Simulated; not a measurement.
# Run report: SiHCl3, geometry relaxation

The run: geometry relaxation of SiHCl3. Method and program: RKS PBE0-D4/def2-TZVP.

Figures and captions count atoms from 1; the log counts them from 0 in places.

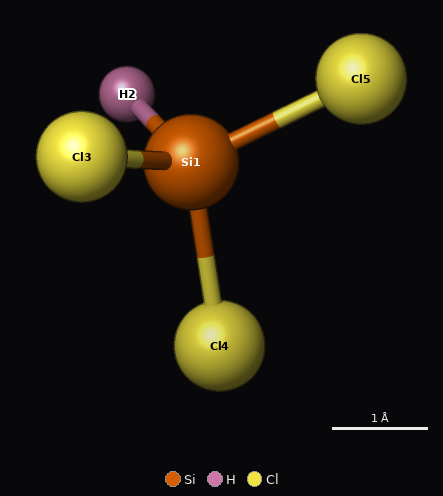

Figure 1. The structure as given in the input (ball-and-stick view, seen at a tilt; atoms are numbered from 1 in the order of the input). Bond lengths as drawn: Cl–Si 2.03 Å and H–Si 1.47 Å.

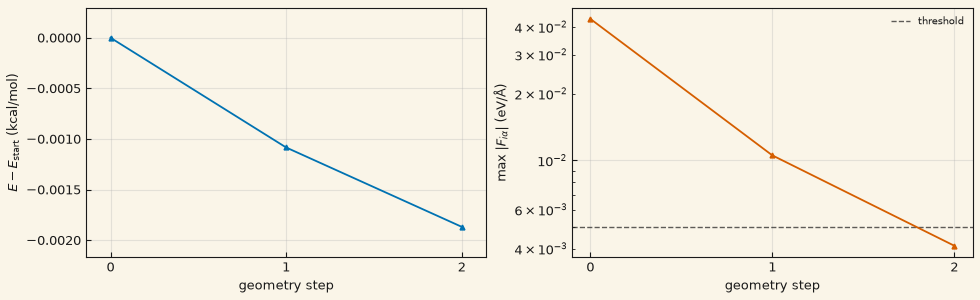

Figure 2. Progress of the relaxation, step by step (the first geometry is step 0 here and step 1 in the log). Over 2 geometry steps the energy falls by next to nothing (0.0 kcal/mol). Largest force component: 0.044 eV/Å at the start, 0.0041 eV/Å at the end. No atom moves by more than 0.005 Å after the best rigid fit.

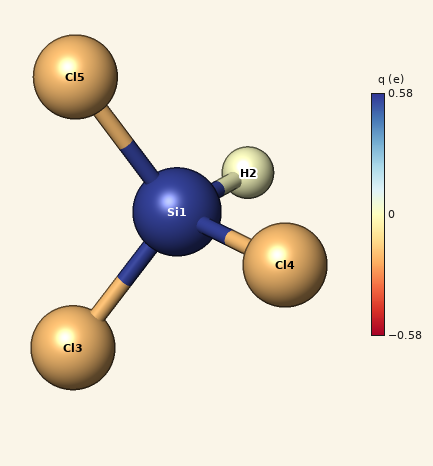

Figure 3. Mulliken charges, as the colour of each atom (ball-and-stick view, seen at a tilt; atoms are numbered from 1 in the order of the input; Mulliken charges depend strongly on the basis). By element: Si +0.55, H +0.01 and Cl −0.19 e.

The input that produced these results follows, with the program's output.

### The input
```yaml
crystal:
  periodic: [false, false, false]
  atoms:
    - {symbol: Si, position_ang: [-1.326731, 1.375113, 0.237407]}
    - {symbol: H, position_ang: [-1.526697, 0.004954, 0.726547]}
    - {symbol: Cl, position_ang: [-1.081990, 1.350537, -1.777788]}
    - {symbol: Cl, position_ang: [-2.950611, 2.501196, 0.703947]}
    - {symbol: Cl, position_ang: [0.321048, 2.176269, 1.111236]}
basis:
  gaussian: {orbitals: def2-TZVP}
hamiltonian: {xc: pbe0, dispersion: d4}
relax: {f_tol: 0.005, max_steps: 200}
```

Launch command:
```bash
dft run in.yaml --threads 8 --pin off --events-out ev --progress --plain --max-ram 19148MiB
```

### Log
```
Functional definition: PBE0
  name "PBE0"
  cite "Adamo & Barone, J. Chem. Phys. 110, 6158 (1999) doi:10.1063/1.478522"
  cite "Perdew, Burke & Ernzerhof, Phys. Rev. Lett. 77, 3865 (1996) doi:10.1103/PhysRevLett.77.3865"
  parent pbe
  parameter a = 0.25
  parameter kappa = 0.804
  parameter beta = 0.06672455060314922
  exchange = (1 - a)*pbe_x(kappa = kappa, mu = beta*pi^2/3) + a*exact_x
  correlation = pbe_c(beta = beta)
1116 factors; their error is unknown
mean field evaluation 1: about -45451.3352 eV, gradient 1.5e1 eV
mean field evaluation 2: about -45451.5889 eV, gradient 1.2e1 eV
mean field evaluation 4: about -45451.8017 eV, gradient 9.0e-1 eV
mean field evaluation 8: about -45451.9488 eV, gradient 1.4e-2 eV
mean field -45451.94877111 eV, -1670.3283089010 hartree, gradient 5.1e-5 eV, S^2 0.000000; 0 other end points of the search recorded, 0 dependent functions left out
the calculation of the forces begins
reference -45451.94879895 eV, -1670.3283099241 hartree; 33, 33 occupied and 121, 121 virtual orbitals, 1116 factors
relax step   1: F+E_penalty+E_count = -45452.10806063 eV  Δ(F+E_penalty+E_count) = +0.000e0 eV  max|allowed force component| = 4.353e-2 eV/Å  Δτ_max = 0.0000 Å  (22 SCF iters, accepted)
these checks for a lower state are left out or cut short: starts, cluster_reference, orbital_swaps, neighbouring_geometries, increment
1116 factors; their error is unknown
mean field evaluation 16: about -45451.9489 eV, gradient 1.4e-1 eV
mean field -45451.94886352 eV, -1670.3283122969 hartree, gradient 5.9e-5 eV, S^2 0.000000; 0 other end points of the search recorded, 0 dependent functions left out
the calculation of the forces begins
reference -45451.94889136 eV, -1670.3283133201 hartree; 33, 33 occupied and 121, 121 virtual orbitals, 1116 factors
relax step   2: F+E_penalty+E_count = -45452.10810787 eV  Δ(F+E_penalty+E_count) = -4.723e-5 eV  max|allowed force component| = 1.055e-2 eV/Å  Δτ_max = 0.0041 Å  (25 SCF iters, accepted)
these checks for a lower state are left out or cut short: starts, cluster_reference, orbital_swaps, neighbouring_geometries, increment
1116 factors; their error is unknown
mean field -45451.94887275 eV, -1670.3283126360 hartree, gradient 7.4e-5 eV, S^2 0.000000; 0 other end points of the search recorded, 0 dependent functions left out
the calculation of the forces begins
reference -45451.94890059 eV, -1670.3283136591 hartree; 33, 33 occupied and 121, 121 virtual orbitals, 1116 factors
relax step   3: F+E_penalty+E_count = -45452.10814234 eV  Δ(F+E_penalty+E_count) = -3.447e-5 eV  max|allowed force component| = 4.126e-3 eV/Å  Δτ_max = 0.0019 Å  (19 SCF iters, accepted)
1116 factors; their error is unknown
mean field evaluation 32: about -45451.9489 eV, gradient 1.4e-2 eV
mean field -45451.94887275 eV, -1670.3283126360 hartree, gradient 7.4e-5 eV, S^2 0.000000; 1 other end points of the search recorded, 0 dependent functions left out
the calculation of the forces begins
reference -45451.94890059 eV, -1670.3283136591 hartree; 33, 33 occupied and 121, 121 virtual orbitals, 1116 factors
Total energy: -45452.10817018 eV, -1670.3341667086 hartree
Atom 0 at    -1.328002     1.377444     0.237344 Å, force     0.000634     0.003895    -0.001425 eV/Å
Atom 1 at    -1.525295     0.006085     0.725270 Å, force    -0.000671    -0.004126     0.001522 eV/Å
Atom 2 at    -1.080978     1.348816    -1.777052 Å, force    -0.000136     0.000248     0.000292 eV/Å
Atom 3 at    -2.952292     2.501159     0.704895 Å, force     0.000535    -0.000117    -0.000230 eV/Å
Atom 4 at     0.321586     2.174566     1.110891 Å, force    -0.000362     0.000101    -0.000160 eV/Å
Dipole moment:    -0.021757    -0.151087     0.053770 e Å
```

### Trajectory as extended XYZ (Å, eV, eV/Å), 3 frames, from step=1 to step=3
```
5
Properties=species:S:1:pos:R:3:forces:R:3 step=1 energy=-45452.10806
Si   -1.3267    1.3751    0.2374   -0.0147   0.0435  -0.0085
H    -1.5267    0.0050    0.7265    0.0068  -0.0122  -0.0007
Cl   -1.0820    1.3505   -1.7778    0.0046  -0.0098   0.0121
Cl   -2.9506    2.5012    0.7039    0.0039  -0.0092   0.0009
Cl    0.3210    2.1763    1.1112   -0.0006  -0.0124  -0.0038
5
Properties=species:S:1:pos:R:3:forces:R:3 step=2 energy=-45452.10811
Si   -1.3287    1.3787    0.2374    0.0015  -0.0096   0.0017
H    -1.5246    0.0069    0.7246   -0.0056  -0.0019   0.0038
Cl   -1.0799    1.3478   -1.7766   -0.0046   0.0062  -0.0040
Cl   -2.9540    2.5012    0.7057    0.0105  -0.0023  -0.0043
Cl    0.3222    2.1734    1.1103   -0.0018   0.0077   0.0028
5
Properties=species:S:1:pos:R:3:forces:R:3 step=3 energy=-45452.10814
Si   -1.3280    1.3774    0.2373    0.0006   0.0039  -0.0014
H    -1.5253    0.0061    0.7253   -0.0007  -0.0041   0.0015
Cl   -1.0810    1.3488   -1.7771   -0.0001   0.0002   0.0003
Cl   -2.9523    2.5012    0.7049    0.0005  -0.0001  -0.0002
Cl    0.3216    2.1746    1.1109   -0.0004   0.0001  -0.0002
```

### Key numbers

| quantity | value |
| --- | --- |
| outcome | converged |
| total energy | −45452.1082 eV |
| mean-field energy | −45451.9489 eV |
| dispersion energy | −0.1593 eV |
| SCF solution under orbital rotations | stable |
| largest force (length of the vector) at the end | 0.004 eV/Å |
| dipole moment | 0.78 D |
| hardware | 8 threads of Intel Xeon @ 2.50GHz, 180 GiB of memory available, shared host |
| wall time | 8.6 s (CPU time 50 s) |
| peak memory | 0.6 GiB |
